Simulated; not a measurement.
# What the image correction does: V_F in RbAsF₆

An F vacancy (V_F) in RbAsF₆ (R3̄), in a supercell of 64 atoms, by PBEsol. The same total energies are turned into formation energies twice: with the image charges screened by the host's static dielectric constant, and with the electronic dielectric constant.

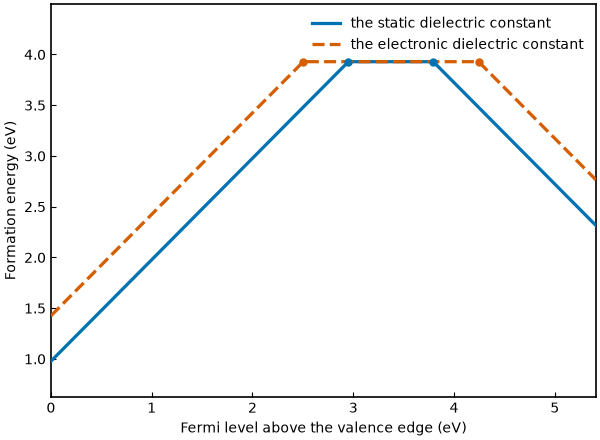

| charge state | static dielectric constant (eV) | the electronic dielectric constant (eV) | difference (eV) |
| --- | --- | --- | --- |
| +1 | 0.98 | 1.42 | 0.45 |
| 0 | 3.93 | 3.93 | 0.00 |
| −1 | 7.72 | 8.17 | 0.45 |

The ions were relaxed, so their share of the screening is missing; the state −1 shifts up by 0.45 eV, while the neutral one stays. ε(+1/0) moves from 2.95 to 2.50 eV above the valence edge. Energies are for the Fermi level at the valence edge, with pure elements as references.

Values given without a source come from calculations.

Wall times in the study that this comes from, which may hold more runs than are used here, all on 4 threads of Intel Xeon 6975P-C (Granite Rapids), shared host:

| run | level | formula | atoms | charge | k-mesh | cutoff | wall time |
| --- | --- | --- | --- | --- | --- | --- | --- |
| cell relaxation | PBEsol | RbAsF6 | 8 | 0 | 6×6×6 | 420 eV | 15 s |
| DFPT phonons | PBEsol | RbAsF6 | 8 | 0 | 5×5×5 | 420 eV | 52 s |
| relaxation of atoms | PBEsol | Rb8As8F47 | 63 | -1 | 1×1×1 | 420 eV | 31 s |
| relaxation of atoms | PBEsol, spin-polarised | Rb8As8F47 | 63 | 0 | 1×1×1 | 420 eV | 51 s |
| relaxation of atoms | PBEsol | Rb8As8F47 | 63 | +1 | 1×1×1 | 420 eV | 38 s |
| relaxation of atoms and bands | PBEsol | RbAsF6 | 8 | 0 | 2×2×2 | 420 eV | 2.1 s |
| SCF, from a saved state | PBEsol | Rb8As8F47 | 63 | -1 | 2×2×2 | 420 eV | 38 s |
| SCF and fields at the nuclei, from a saved state | PBEsol, spin-polarised | Rb8As8F47 | 63 | 0 | 2×2×2 | 420 eV | 74 s |
| SCF, from a saved state | PBEsol | Rb8As8F47 | 63 | +1 | 2×2×2 | 420 eV | 35 s |
| SCF and bands | PBEsol | RbAsF6 | 8 | 0 | 4×4×4 | 420 eV | 2.3 s |
| place-levels (post-processing) | PBEsol | Rb8As8F47 | 63 | 0 | – | – | 0.15 s |
| place-levels (post-processing) (altered settings) | PBEsol | Rb8As8F47 | 63 | 0 | – | – | 0.14 s |

Each time is that of one step. Some steps read the files of earlier runs, which need not all be listed here.
